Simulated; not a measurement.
# Angle-resolved view of trilayer YCl, part 3 of 4

How far below the vacuum do the levels of trilayer YCl lie, and where along the normal do they sit?

DFT, r2SCAN, plane-wave PAW, default files, scalar-relativistic.

So far, work function, upper face (eV): step 3 (relaxing the atoms) 4.75.

## Step 4: Bands by layer (continued)

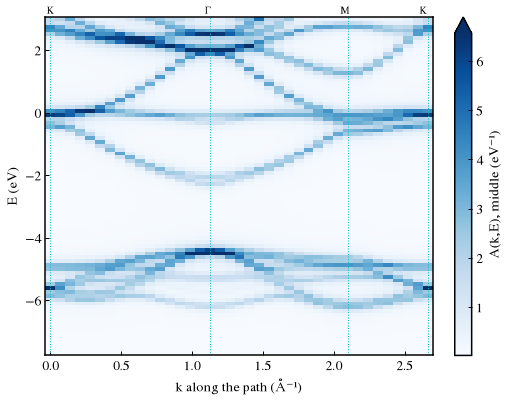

A(k,E), middle over k along the path and E. Zero: Fermi level.

Peaks of A(k,E) at the labelled points: for each region the eleven nearest the zero at most, each over 6 % of that point's highest, and the highest may be left out; weight and spread sum the levels within three half widths or 0.3 eV, so near peaks share levels. Peaks of the spectral function, the first 40 of 71 rows:

| point | weight on | E (eV) | A (1/eV) | weight near the peak | rms spread of levels (eV) |
| --- | --- | --- | --- | --- | --- |
| K | total | -5.86 | 11.53 | 10 | 0.104 |
| K | total | -5.62 | 30.13 | 12 | 0.139 |
| K | total | -5.4 | 12.96 | 10 | 0.093 |
| K | total | -4.94 | 19.74 | 6 | 0.049 |
| K | total | -0.4 | 13.02 | 3 | 0 |
| K | total | -0.04 | 24.29 | 6 | 0.002 |
| K | total | 2.66 | 16.73 | 6 | 0.063 |
| K | top | -5.66 | 4.309 | 1.999 | 0.134 |
| K | top | -5.4 | 4.457 | 1.998 | 0.134 |
| K | top | -5.04 | 4.196 | 1.001 | 0.009 |
| K | top | -0.4 | 2.167 | 0.5 | 0 |
| K | top | -0.04 | 4.027 | 0.999 | 0.001 |
| K | top | 2.66 | 3.844 | 1 | 0.025 |
| K | middle | -5.86 | 2.961 | 2.26 | 0.118 |
| K | middle | -5.6 | 6.622 | 2.261 | 0.119 |
| K | middle | -4.94 | 4.256 | 1.061 | 0.008 |
| K | middle | -0.4 | 4.289 | 0.988 | 0 |
| K | middle | -0.04 | 8.033 | 1.979 | 0.001 |
| K | middle | 2.6 | 4.378 | 1.783 | 0.077 |
| K | middle | 2.74 | 4.572 | 1.783 | 0.077 |
| Γ | total | -6.18 | 6.686 | 2 | 0.041 |
| Γ | total | -5.7 | 8.569 | 2 | 0.008 |
| Γ | total | -5.34 | 5.875 | 2 | 0.067 |
| Γ | total | -5.24 | 5.842 | 2 | 0.067 |
| Γ | total | -4.4 | 36.99 | 12 | 0.052 |
| Γ | total | -2.16 | 6.415 | 3 | 0.103 |
| Γ | total | -2.04 | 5.566 | 3 | 0.103 |
| Γ | total | -0.18 | 7.09 | 3 | 0.084 |
| Γ | total | 2 | 35.15 | 9 | 0.015 |
| Γ | total | 2.54 | 23.57 | 6 | 0.016 |
| Γ | top | -5.7 | 3.617 | 0.913 | 0.008 |
| Γ | top | -4.38 | 7.843 | 2 | 0.011 |
| Γ | top | -2.16 | 1.312 | 0.505 | 0.089 |
| Γ | top | -0.18 | 1.385 | 0.498 | 0.072 |
| Γ | top | 2 | 5.867 | 1.488 | 0.013 |
| Γ | top | 2.52 | 3.964 | 1.001 | 0.014 |
| Γ | middle | -6.2 | 1.723 | 0.521 | 0.041 |
| Γ | middle | -5.34 | 1.403 | 0.534 | 0.067 |
| Γ | middle | -5.24 | 1.549 | 0.534 | 0.067 |
| Γ | middle | -4.48 | 7.016 | 2.395 | 0.05 |

The DOS has structure finer than the step of the table below, so its rows give means over 2 eV, whole bins alone (the curve runs from -25.8 to 2.77 eV). Peaks (eV: height): total -23.7: 84.2, -17.1: 38.0, -4.9: 32.3, 0.0: 29.5; Cl 3p -5.9: 18.4, -4.9: 28.4; Y 4d 0.0: 25.1, 2.6: 16.4; Y 5s -1.7: 1.75, -1.4: 1.77, -1.1: 1.57, -0.1: 1.45; Y 5p* -17.1: 0.701, -4.9: 0.366, 0.0: 1.65, 2.6: 0.798.

* holds the states left over by the projection beside any projected weight of its own. The DOS by E, zero at the Fermi level; means over each step; values in states/eV/cell:

| E (eV) | total | Cl 3p | Y 4d | Y 5s | Y 5p* | Cl 3s | Y 4p |
| --- | --- | --- | --- | --- | --- | --- | --- |
| -24 | 18.0 | 0.0843 | 0.100 | 0.0618 | 0 | 0.0802 | 17.7 |
| -22 | 0 | 0 | 0 | 0 | 0 | 0 | 0 |
| -20 | 0 | 0 | 0 | 0 | 0 | 0 | 0 |
| -18 | 5.42 | 0.00831 | 0.277 | 0.212 | 0.104 | 4.82 | 0 |
| -16 | 0.576 | 8.1e-4 | 0.0370 | 0.00845 | 0.0102 | 0.519 | 0 |
| -14 | 0 | 0 | 0 | 0 | 0 | 0 | 0 |
| -12 | 0 | 0 | 0 | 0 | 0 | 0 | 0 |
| -10 | 0 | 0 | 0 | 0 | 0 | 0 | 0 |
| -8 | 0 | 0 | 0 | 0 | 0 | 0 | 0 |
| -6 | 10.9 | 9.31 | 0.915 | 0.470 | 0.118 | 0.0729 | 0 |
| -4 | 7.12 | 6.35 | 0.602 | 0.0667 | 0.0666 | 0.0300 | 0 |
| -2 | 1.69 | 0.267 | 0.472 | 0.822 | 0.116 | 0.0180 | 0 |
| 0 | 6.86 | 0.348 | 5.60 | 0.483 | 0.403 | 0.0276 | 0 |

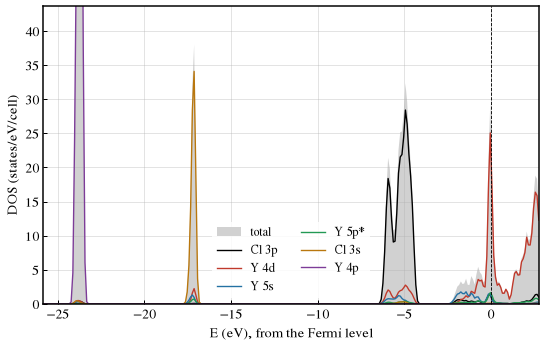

DOS against E. The peaks of deep states run off the scale.

Sums over each group's atoms; a table of it gives point samples, which can step over narrow peaks. The DOS of the group by E, zero at the Fermi level; 7 of 16 lines; values in states/eV:

| E (eV) | other layers: Cl 3p | layer 1: Cl 3p | middle: Y 4d | other layers: Y 4d | layer 3: Y 4d | layer 2: Y 4d | other layers: Y 5s |
| --- | --- | --- | --- | --- | --- | --- | --- |
| -20.0 | 0 | 0 | 0 | 0 | 0 | 0 | 0 |
| -17.5 | 0.00645 | 6.4e-4 | 0.0732 | 0.0466 | 0.0334 | 0.0132 | 0.109 |
| -15.0 | 0 | 0 | 0 | 0 | 0 | 0 | 0 |
| -12.5 | 0 | 0 | 0 | 0 | 0 | 0 | 0 |
| -10.0 | 0 | 0 | 0 | 0 | 0 | 0 | 0 |
| -7.5 | 0 | 0 | 0 | 0 | 0 | 0 | 0 |
| -5.0 | 21.8 | 4.06 | 0.872 | 0.803 | 0.431 | 0.372 | 0.196 |
| -2.5 | 0.00508 | 0.00104 | 2.1e-4 | 1.5e-4 | 7.5e-5 | 7.6e-5 | 0.00582 |
| 0.0 | 0.819 | 0.159 | 6.60 | 6.60 | 3.30 | 3.30 | 0.344 |
| 2.5 | 0.837 | 0.171 | 4.54 | 4.57 | 2.28 | 2.29 | 0.0485 |

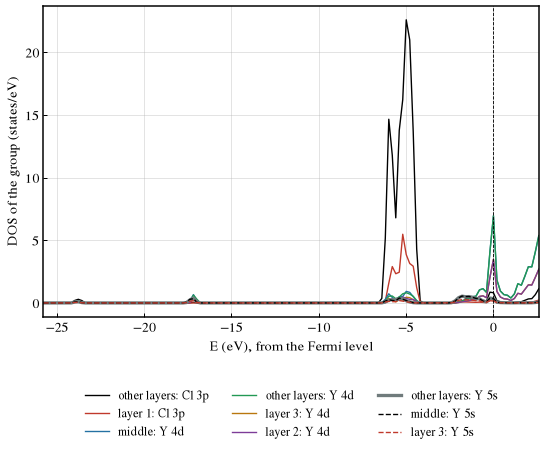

DOS of the group against E.

Simulated valence spectra by photon energy, shown to 13 eV, since a deeper line would dwarf them at some energies; the 100 % can be that line's tail at the edge; this run's widths, added to any smearing of the DOS itself: Gaussian 0.2 eV, Lorentzian 0.05 eV plus 0.03 an eV of depth. Intensity against binding energy, zero at the Fermi level; values in % of the maximum within 13 eV:

| binding energy (eV) | 21.2 eV | 40.8 eV | 1486.7 eV | 5950 eV | 8047.8 eV |
| --- | --- | --- | --- | --- | --- |
| 0 | 69.8 | 75.5 | 45.1 | 40.3 | 40.0 |
| 2 | 3.68 | 4.15 | 5.71 | 14.7 | 19.3 |
| 4 | 6.10 | 5.22 | 6.18 | 6.48 | 6.56 |
| 6 | 49.1 | 36.0 | 50.0 | 50.9 | 51.4 |
| 8 | 0.705 | 0.826 | 1.18 | 2.08 | 2.37 |
| 10 | 0.223 | 0.543 | 0.900 | 2.15 | 2.56 |
| 12 | - | 0.625 | 1.16 | 3.10 | 3.74 |

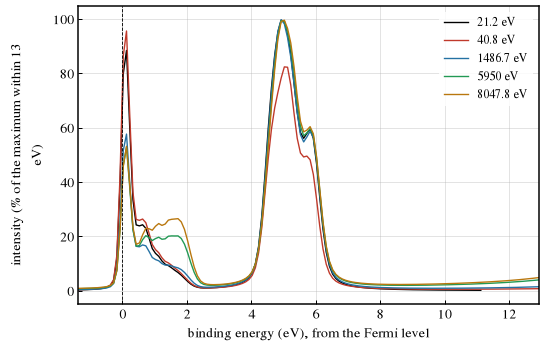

Intensity, plotted against binding energy.

Maxima picked by a test of local sharpness, so broad peaks and shoulders can be missing; peaks within 0.45 eV of a curve's cut are left out. Valence peaks, by row:

| photon energy (eV) | binding energy (eV) | height (% of the maximum within 13 eV) | main shell | its share (%) |
| --- | --- | --- | --- | --- |
| 21.2 | 5.8 | 59.47 | Cl 3p | 84.31 |
| 21.2 | 4.95 | 100 | Cl 3p | 85.59 |
| 21.2 | 0.6 | 24.31 | Y 4d | 94.22 |
| 21.2 | 0.1 | 92.5 | Y 4d | 95.85 |
| 40.8 | 23.75 | 323.4 | Y 4p | 99.4 |
| 40.8 | 17.15 | 39.83 | Cl 3s | 84.68 |
| 40.8 | 5.1 | 83.08 | Cl 3p | 80.02 |
| 40.8 | 0.6 | 26.41 | Y 4d | 94.08 |
| 40.8 | 0.1 | 100 | Y 4d | 96.19 |
| 1487 | 23.75 | 510.6 | Y 4p | 99.45 |
| 1487 | 17.15 | 120.4 | Cl 3s | 95.49 |
| 1487 | 5.85 | 58.86 | Cl 3p | 86.95 |
| 1487 | 4.95 | 100 | Cl 3p | 87.6 |
| 1487 | 0.65 | 16.95 | Y 4d | 80.09 |
| 1487 | 0.1 | 60.11 | Y 4d | 88.31 |
| 5950 | 23.75 | 1437 | Y 4p | 99.57 |
| 5950 | 17.15 | 344.3 | Cl 3s | 96.66 |
| 5950 | 5.85 | 59.74 | Cl 3p | 79.15 |
| 5950 | 4.95 | 100 | Cl 3p | 80.89 |
| 5950 | 1.7 | 20.25 | Y 5s | 68.98 |
| 5950 | 1.5 | 20.22 | Y 5s | 68.84 |
| 5950 | 1.1 | 19.78 | Y 5s | 61.23 |
| 5950 | 0.75 | 20.35 | Y 4d | 42.96 |
| 5950 | 0.1 | 54.6 | Y 4d | 68.63 |
| 8048 | 23.75 | 1713 | Y 4p | 99.56 |
| 8048 | 17.15 | 429.1 | Cl 3s | 96.73 |
| 8048 | 5.85 | 60.38 | Cl 3p | 74.97 |
| 8048 | 5 | 100 | Cl 3p | 76.32 |
| 8048 | 1.7 | 26.59 | Y 5s | 75.83 |
| 8048 | 1.5 | 26.31 | Y 5s | 76.39 |
| 8048 | 1.1 | 24.76 | Y 5s | 70.63 |
| 8048 | 0.75 | 23.24 | Y 5s | 51.82 |
| 8048 | 0.1 | 54.71 | Y 4d | 59.65 |

The planar mean, electrostatic potential oscillates, so the rows of the table below give means over windows of 2.37 Å about each position, cut where the curve ends. Its maxima inside the range that stand out by 2 % of the span (Å: eV): 8.0: -3.56, 10.4: 1.30, 12.9: -3.71, 15.1: 4.27, 17.4: -3.76, 19.7: 1.32, 22.1: -3.76, 24.4: 4.27, 26.6: -3.71, 29.1: 1.30, 31.5: -3.56. Its minima: 7.4: -6.47, 9.0: -12.7, 11.8: -12.7, 13.6: -6.51, 16.7: -6.52, 18.3: -12.7, 21.2: -12.7, 22.8: -6.52, 25.9: -6.51, 27.6: -12.7, 30.5: -12.7, 32.1: -6.47.

From the Fermi level. The planar mean, electrostatic potential by z; means over each step:

| z (Å) | planar mean, electrostatic potential (eV) |
| --- | --- |
| 1.19 | 4.74 |
| 3.56 | 4.74 |
| 5.93 | 2.69 |
| 8.29 | -7.87 |
| 10.67 | -3.82 |
| 13.04 | -6.46 |
| 15.41 | 1.28 |
| 17.77 | -8.05 |
| 20.14 | -4.24 |
| 22.52 | -5.41 |
| 24.89 | 0.702 |
| 27.25 | -7.87 |
| 29.62 | -4.80 |
| 32.00 | -4.27 |
| 34.37 | 4.57 |
| 36.74 | 4.74 |
| 39.11 | 4.74 |

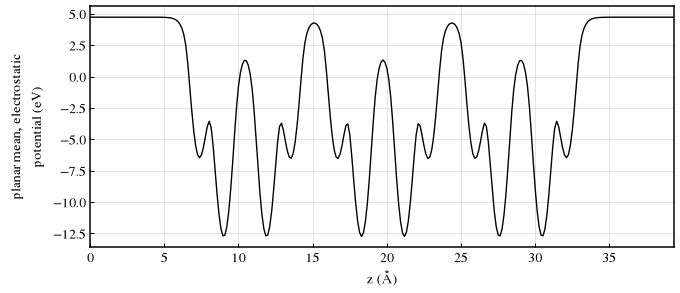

Planar mean, electrostatic potential against z.

The intensity has structure finer than the step of the table below, so its rows give means over 2.5 eV, whole bins alone (the curve runs from -25.8 to 1.38 eV). Peaks (eV: height): Cl K-beta -5.03: 99.9; Cl K-beta, E along x -4.92: 94.3; Cl K-beta, E along y -4.92: 94.3; Cl K-beta, E along z -5.12: 118; Cl L2,3 -17.12: 99.2.

Shapes are the site's partial DOS without matrix elements, which overweights lines from ligand s bands. The intensity by emission energy less the core level's binding energy, zero at the Fermi level; means over each step; values in % of the unpolarised maximum:

| emission energy less the core level's binding energy (eV) | Cl K-beta | Cl K-beta, E along x | Cl K-beta, E along y | Cl K-beta, E along z | Cl L2,3 | Y L-beta2 |
| --- | --- | --- | --- | --- | --- | --- |
| -22.5 | 0.298 | 0.293 | 0.293 | 0.307 | 0.788 | 1.70 |
| -20.0 | 0.160 | 0.157 | 0.157 | 0.164 | 2.05 | 1.60 |
| -17.5 | 0.241 | 0.224 | 0.224 | 0.276 | 44.0 | 6.08 |
| -15.0 | 0.324 | 0.320 | 0.320 | 0.330 | 4.22 | 2.56 |
| -12.5 | 0.579 | 0.579 | 0.579 | 0.578 | 0.632 | 1.54 |
| -10.0 | 1.42 | 1.43 | 1.43 | 1.41 | 0.261 | 2.51 |
| -7.5 | 10.9 | 11.3 | 11.3 | 10.1 | 0.177 | 9.92 |
| -5.0 | 68.2 | 68.1 | 68.1 | 68.4 | 1.03 | 32.1 |
| -2.5 | 7.03 | 7.13 | 7.13 | 6.83 | 0.242 | 27.8 |
| 0.0 | 2.74 | 2.40 | 2.40 | 3.22 | 0.216 | 71.0 |

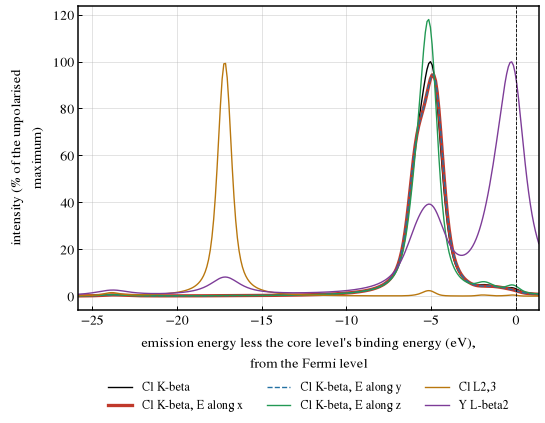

Intensity, plotted against emission energy less the core level's binding energy.

Sums over each group's atoms; left-over states aren't shared out by site. Site centres, by row:

| group | element | shell | occupied states | centre of occupied part (eV) | centre up to the window's top (eV) |
| --- | --- | --- | --- | --- | --- |
| layer 1 | Cl | 3s | 1.853 | -16.93 | -16.8 |
| layer 1 | Cl | 3p | 5.426 | -5.132 | -4.914 |
| layer 2 | Y | 5s | 0.6792 | -4.73 | -4.326 |
| layer 2 | Y | 4p | 5.892 | -23.75 | -23.75 |
| layer 2 | Y | 4d | 1.848 | -3.075 | -0.02709 |
| layer 3 | Y | 5s | 0.6806 | -4.757 | -4.332 |
| layer 3 | Y | 4p | 5.89 | -23.75 | -23.75 |
| layer 3 | Y | 4d | 1.857 | -3.092 | -0.03601 |
| middle | Y | 5s | 1.359 | -4.767 | -4.344 |
| middle | Y | 4p | 11.78 | -23.75 | -23.75 |
| middle | Y | 4d | 3.715 | -3.096 | -0.04133 |
| other layers | Cl | 3s | 9.259 | -16.96 | -16.83 |
| other layers | Cl | 3p | 27.11 | -5.184 | -4.966 |
| other layers | Y | 5s | 1.36 | -4.744 | -4.329 |
| other layers | Y | 4p | 11.78 | -23.75 | -23.75 |
| other layers | Y | 4d | 3.705 | -3.083 | -0.03156 |

The spectra weight each projected shell by its atomic cross section (Dirac–Hartree–Slater) and angular factor, for unpolarised light with the analyser at 45° from the beam. Broadening, on top of any smearing of the DOS itself: a Gaussian of 0.2 eV and a Lorentzian of 0.05 eV plus 0.03 times the binding energy (full widths), Fermi edge at 300 K. Each atom is damped by exp[−depth/(λ cos θ)], θ = 0° from the normal, λ from the universal curve. Curves are cut 10 eV under the photon energy, above any shell that the free atom's threshold puts out of reach, or at the lower edge of the window: 11.2 eV at 21.2 eV, 25.9 eV at 40.8 eV, 25.9 eV at 1486.7 eV, 25.9 eV at 5950 eV and 25.9 eV at 8047.8 eV. A star in tables and legends marks shells that hold the states left over by the projection (0.8 % of the filled ones), a stand-in for orbitals that the files don't project on. Dipole terms alone, which is rough above 3 keV; no background, satellites or final-state effects.

How the area divides among the shells (%):

| shell | 21.2 eV | 40.8 eV | 1486.7 eV | 5950 eV | 8047.8 eV |
| --- | --- | --- | --- | --- | --- |
| Cl 3s | 0.0 | 5.6 | 12.7 | 14.7 | 15.4 |
| Cl 3p | 63.9 | 14.6 | 13.0 | 4.8 | 3.8 |
| Y 5s | 0.1 | 0.3 | 0.7 | 1.5 | 1.9 |
| Y 4p | 0.0 | 66.6 | 68.9 | 77.6 | 77.9 |
| Y 4d | 35.9 | 12.7 | 4.6 | 1.3 | 1.0 |

Regions along c: top from 29.0 to 36.2 Å, middle from 16.6 to 22.9 Å.

States with weight above 0.08 nearest the zero at K of the zone, within the window kept, -6.2 to 3.1 eV (levels that the program groups as degenerate share a row):

| E (eV) | weight, total | weight, top | weight, middle |
| --- | --- | --- | --- |
| -0.40 | 1.00 | 0.00 | 0.99 |
| -0.40 | 2.00 | 0.50 | 0.00 |
| -0.03 | 2.00 | 0.08 | 1.13 |
| -0.03 | 2.00 | 0.10 | 0.85 |
| -0.03 | 1.00 | 0.41 | 0.00 |
| -0.03 | 1.00 | 0.41 | 0.00 |
| 2.58 | 2.00 | 0.05 | 0.87 |
| 2.66 | 1.00 | 0.45 | 0.00 |
| 2.66 | 1.00 | 0.45 | 0.00 |
| 2.74 | 2.00 | 0.06 | 0.91 |

States with weight above 0.08 nearest the zero at Γ of the zone, within the window kept, -6.2 to 3.1 eV (levels that the program groups as degenerate share a row):

| E (eV) | weight, total | weight, top | weight, middle |
| --- | --- | --- | --- |
| -2.02 | 1.00 | 0.13 | 0.46 |
| -0.28 | 1.00 | 0.15 | 0.39 |
| -0.18 | 1.00 | 0.25 | 0.01 |
| -0.07 | 1.00 | 0.10 | 0.50 |
| 1.98 | 2.00 | 0.20 | 1.09 |
| 1.98 | 1.00 | 0.12 | 0.42 |
| 1.99 | 2.00 | 0.50 | 0.00 |
| 2.00 | 1.00 | 0.24 | 0.00 |
| 2.00 | 2.00 | 0.30 | 0.82 |
| 2.03 | 1.00 | 0.13 | 0.47 |

The largest force component on a free atom is 0.040 eV/Å, a little over the usual target of 0.03 eV/Å. At the Fermi level the DOS is 27.31 states/eV a cell, and on the broadened curves Y 4d holds 85 % of the total there.

Measured cost: 29 s on 4 threads of AMD EPYC 9R14 (Zen 4), shared host (SCF, states at listed k-points, fields at the nuclei and DOS, r2SCAN, YCl, 12 atoms, k-mesh 12×12×1, cutoff 500 eV).

(Part 3 of 4 ends here.)

[Hosts, paths, dates, database ids (printed as entryN), source tags and the programs' standing remarks are cut or masked in the printed files.]

[Maps of the electrostatic potential energy from the program leave out the sawtooth potential of an applied field or a dipole correction, so their vacuum need not be flat; work functions include it.]
